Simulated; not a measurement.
Start from this file.

```
C
1.0
     2.50417    0.00000    0.00000
     0.00000    4.33743    0.00000
     0.00000    0.00000    6.82733
C
8
Direct
  0.50000 0.66667 0.00000
  0.00000 0.83333 0.00000
  0.50000 0.16667 0.50000
  0.00000 0.33333 0.50000
  0.00000 0.66667 0.50000
  0.50000 0.83333 0.50000
  0.00000 0.16667 0.00000
  0.50000 0.33333 0.00000
```

Before looking at a picture, describe the arrangement of atoms.

The element is carbon. The atoms follow space group Fmmm (No. 69); the Bravais lattice is face-centred orthorhombic. The cell holds eight atoms. About every C there are three C in a trigonal planar arrangement at 1.45 Å. The bonds build C layers parallel to (001).

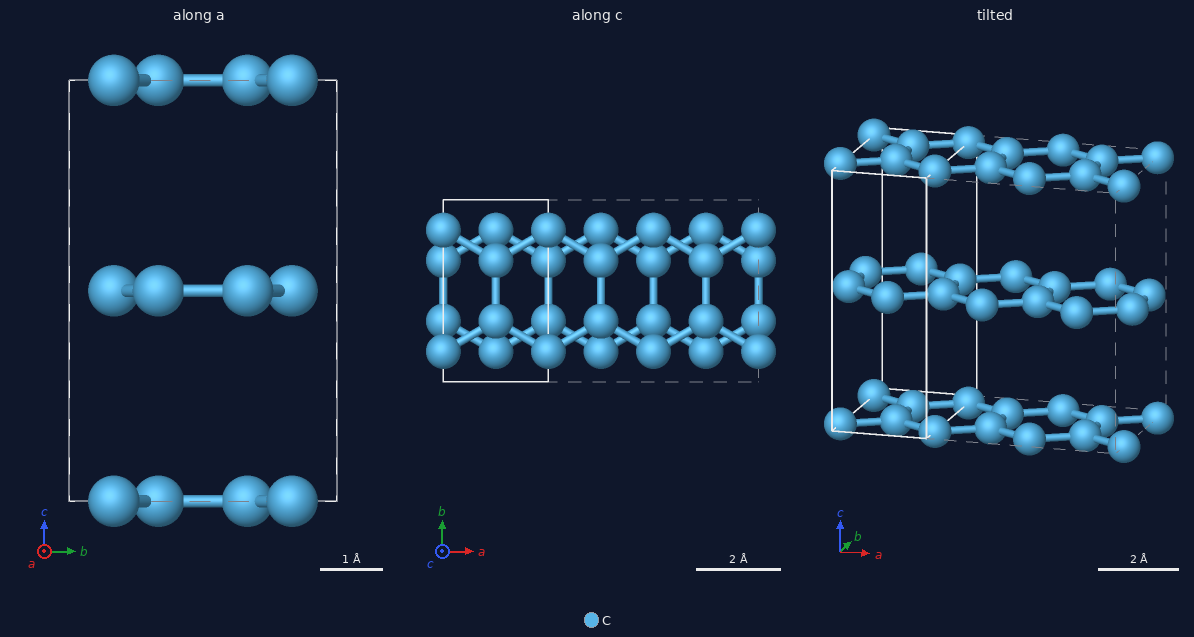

Ball-and-stick representation of a periodic structure, projected along the a axis, along the c axis and slightly off an axis. The structure is repeated 3×1×1 times; solid lines mark one conventional unit cell. Colours: carbon blue.

The structure comes from a structure as deposited in the Crystallography Open Database. The cell was then strained or its atoms displaced on purpose. It was set up as input for a calculation with the program.

Cost: the PBEsol dynamics run behind this (18 atoms in its input) was stopped at its time limit after 2.6 min of wall time on 4 threads of Intel Xeon Platinum 8259CL (Skylake/Cascade Lake). The host was shared, so the time is rough. The program was a development build.
